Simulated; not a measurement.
## Electronic structure of C in real space

The calculation's input:

```
crystal:
  lattice:
    - [2.5116408682, 0.0, 0.0]
    - [-1.2558204341, 2.175144797, 0.0]
    - [0.0, 0.0, 4.4729155411]
  atoms:
    - { symbol: C, position: [0.3333333333, 0.6666666667, 0.0598607964] }
    - { symbol: C, position: [0.6666666667, 0.3333333333, 0.5598607964] }
    - { symbol: C, position: [0.3333333333, 0.6666666667, 0.4401392036] }
    - { symbol: C, position: [0.6666666667, 0.3333333333, 0.9401392036] }
basis:
  ecutwfc: 520.0
kpoints:
  mp_grid: { grid: [12, 12, 6] }
hamiltonian:
  xc: pbe
  pseudopotentials: { kind: paw, paw: { folder: soft_1 } }
scf:
  occupations: { method: gaussian, width: 0.05 }
output:
  forces: true
  stress: true
  eigenvalues: true
  write_density: true
  write_potential: true
  elf: true
  volumetric_format: npy
```

Launched as:

```sh
dft run input.yaml --threads 1 --pin off --max-ram 2048MiB --backend cpu --events-out ev --progress --plain --runs-dir out
```

Below, planes, directions and counts refer to the conventional cell (a = 2.51 Å, b = 2.51 Å, c = 4.47 Å, α = 90.00°, β = 90.00°, γ = 120.00°).

Space group P6₃/mmc; changed on purpose from its base cell (mode 10 frozen in at -0.012 Å, normal strain along z +0.0700); computed pressure about −22 GPa in this cell; PAW files of the earlier set (soft_1).

Method: DFT PBE, scalar-relativistic, plane waves, PAW.

In a PAW calculation such maps are meaningful between the atoms, not at the nuclei.

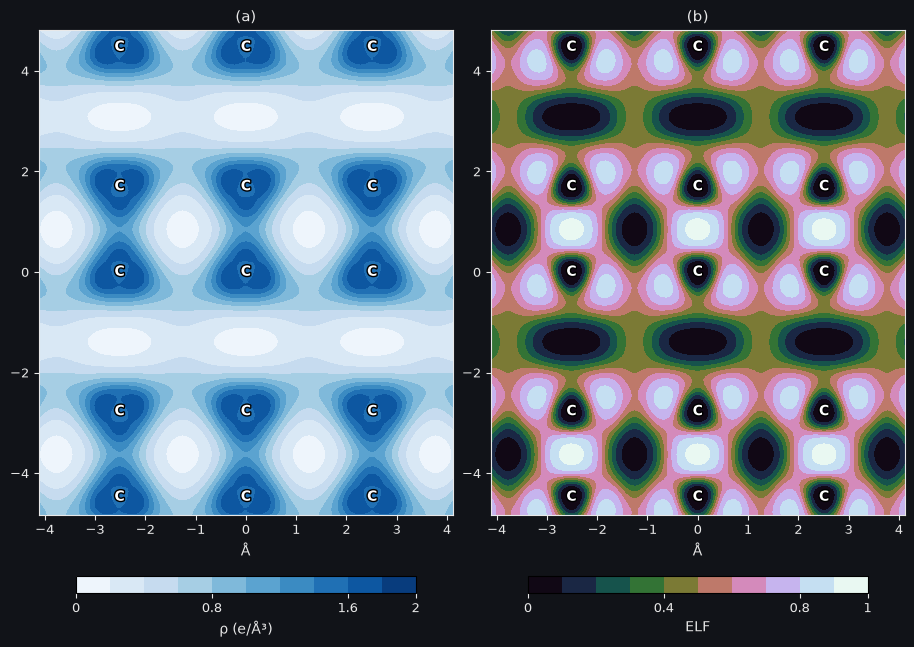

Figure 1. (a) valence electron density; (b) ELF on the (010) plane of the conventional cell.

> Describe what can be read from this map.

- Atoms in the plane: C.
- Atoms just off the plane (C, 0.7 Å away) can leave unmarked features too.
- C–C (1.70 Å): ρ is about 1.2 e/Å³ halfway; the ELF peaks at about 0.95 between the atoms, as expected for a covalent bond.
- Between the atoms the lowest density in this plane is 0.12 e/Å³.

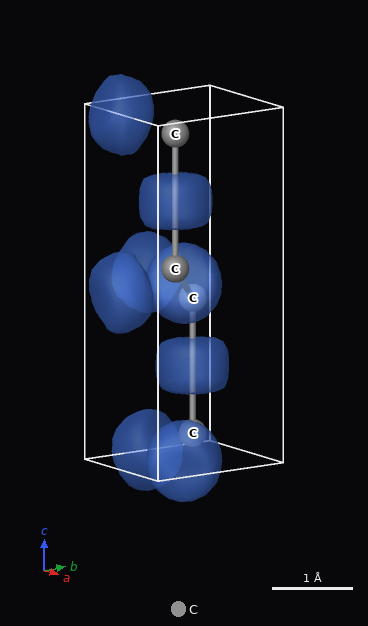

Figure 2. Isosurface of the ELF at 0.75 (blue), seen slightly off an axis. Only the valence region is drawn (cores and ρ < 0.01 e/Å³ removed). Sticks mark near contacts.

> Describe the localisation domains.

At this value the surface marks out eight regions between bonded C–C atoms (shared pairs), counted in one cell of 4 atoms. Any copies at cell faces, edges or corners count once. Profiles from the grid: C–C (1.55 Å): the ELF peaks at about 0.95 between the atoms; localised, covalent bonding.

> Does the calculation make it a metal, or give it a gap?

It is gapped, with a Kohn–Sham gap of 3.1 eV on the k-point mesh, an upper bound to the gap of this method.

The PBE single point behind this (4 atoms in its input) needed 4.7 s on one thread of Arm Neoverse N1, with a peak memory of 0.28 GiB. The host was shared, and the program was a development build.
